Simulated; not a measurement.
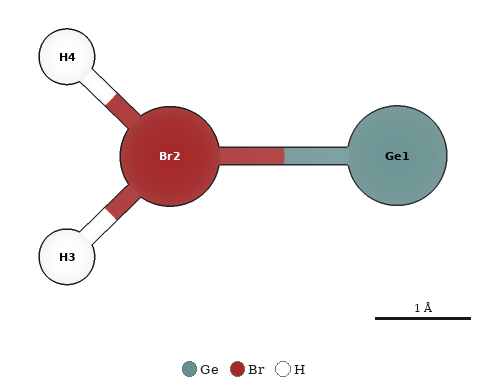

**Figure 1.** The input geometry (ball-and-stick view, seen on its broad side; atoms are numbered from 1 in the order of the input). Sticks mark near contacts.

## Run report: GeH₂Br (charge +1), single-point calculation

- system: GeH₂Br, charge +1
- method: RKS wB97M-V/def2-TZVPP

The geometry comes from this level: PBE0-D4/def2-TZVP.

## The input
```yaml
crystal:
  periodic: [false, false, false]
  atoms:
    - {symbol: Ge, position_ang: [2.116191, -0.401756, 0.932012]}
    - {symbol: Br, position_ang: [-0.047092, 0.008939, -0.020741]}
    - {symbol: H, position_ang: [-1.437854, -0.570123, 0.144828]}
    - {symbol: H, position_ang: [-0.620391, 0.960877, -1.051319]}
basis:
  gaussian: {orbitals: def2-TZVPP}
total_charge: 1
hamiltonian: {xc: {name: wB97M-V}}
```

Run as:
```bash
dft run in.yaml --threads 2 --pin off --events-out ev --progress --plain --max-ram 4352MiB
```

## Output
```
Functional definition: wB97M-V
  name "wB97M-V"
  cite "Mardirossian & Head-Gordon, J. Chem. Phys. 144, 214110 (2016) doi:10.1063/1.4952647"
  cite "Becke, J. Chem. Phys. 107, 8554 (1997) doi:10.1063/1.475007"
  cite "Vydrov & Van Voorhis, J. Chem. Phys. 133, 244103 (2010) doi:10.1063/1.3521275"
  # Of w^i u^j: cxij and so on, Table III.
  parameter omega = 0.3/bohr
  parameter cx = 0.15
  parameter cx01 = 1.007
  parameter cx10 = 0.259
  parameter css00 = 0.443
  parameter css04 = -1.437
  parameter css10 = -4.535
  parameter css20 = -3.390
  parameter css43 = 4.278
  parameter cos00 = 1.000
  parameter cos10 = 1.358
  parameter cos20 = 2.924
  parameter cos21 = -8.812
  parameter cos60 = -1.390
  parameter cos61 = 9.142
  parameter b = 6.0
  parameter c = 0.01
  gx(w, u) = 1 - cx + cx01*u + cx10*w
  gss(w, u) = css00 + css04*u^4 + css10*w + css20*w^2 + css43*w^4*u^3
  gos(w, u) = cos00 + cos10*w + (cos20 + cos21*u)*w^2 + (cos60 + cos61*u)*w^6
  exchange = spin_sum(e_x_unif_sr(omega)*gx(b97_w, b97_u_x)) + cx*exact_x_sr(omega) + exact_x_lr(omega)
  correlation = spin_sum(e_c_pw_mod_same_spin*gss(b97_w, b97_u_same))
      + integral(e_c_pw_mod_opposite_spin*gos(b97_w_opposite, b97_u_opposite)) + vv10(b, c)
912 factors; their error is unknown
153 factors; integrals over basis functions are off by at most 1.1e-4 eV
mean field evaluation 1: about -126575.3231 eV, gradient 2.0e1 eV
mean field evaluation 2: about -126575.7931 eV, gradient 2.2e1 eV
mean field evaluation 4: about -126576.8438 eV, gradient 1.0e0 eV
mean field evaluation 8: about -126576.8503 eV, gradient 4.4e-2 eV
mean field evaluation 16: about -126577.2583 eV, gradient 6.0e-5 eV
mean field -126577.25828387 eV, -4651.6284447852 hartree, gradient 6.0e-5 eV, S^2 0.000000; 0 other end points of the search recorded, 0 dependent functions left out
reference -126577.25832052 eV, -4651.6284461320 hartree; 34, 34 occupied and 90, 90 virtual orbitals, 912 factors
Total energy: -126577.25832052 eV, -4651.6284461320 hartree
```

## Key numbers

```csv
quantity,value
outcome,converged
total energy,−126577.2583 eV
SCF solution under orbital rotations,stable
hardware,"2 threads of Intel Xeon, 11 GiB of memory available, shared host"
wall time,3.6 s (CPU time 6.9 s)
peak memory,0.33 GiB
```
